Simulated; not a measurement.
# Energy cuts through the bands of monolayer WI₂O₂

A single sheet of WI₂O₂, cut from the crystal (space group Immm), with relaxed atoms (a = 3.748 Å and b = 3.905 Å in the plane). On the left, the states along lines of the zone; on the right, cuts at fixed wave vector, each scaled to its own maximum. Calculated with the PBEsol functional (a plane-wave cutoff of 420 eV and 8 × 8 × 1 k-points). Zero is the Fermi level.

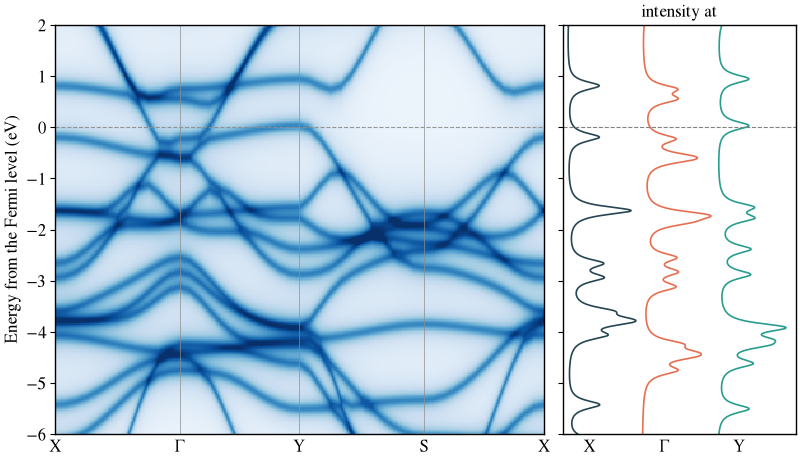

## Read from the plot

1. At which energies does the curve at Γ peak, counting down from zero?
2. Is this a metal or does it have a gap?

## Answers

1. At −0.23 and −0.60 eV (and deeper ones).
2. Bands cross the Fermi level on this path, so the sheet is a metal in this calculation.

For this picture levels are drawn 200 meV wide (full width at half height), and joined by number between the computed points, so a crossing can look like a narrow gap; dark means much weight. Intensities here are pure spectral weight; light polarisation and matrix elements would change them. Photoemission itself sees only the part below zero. Whether WI₂O₂ takes this crystal structure at room conditions isn't tested here. Counted by oxidation states this would be a semiconductor: PBEsol makes gaps too small and may have closed this one, or nearly so. The run has no spin–orbit coupling, which matters for W and I.

The run (SCF, states at listed k-points, fields at the nuclei and DOS, PBEsol, spin-polarised, WI2O2, 5 atoms, k-mesh 8×8×1, cutoff 420 eV) took 9.3 s on 4 threads of AMD EPYC 9B45 (Zen 5), shared host.
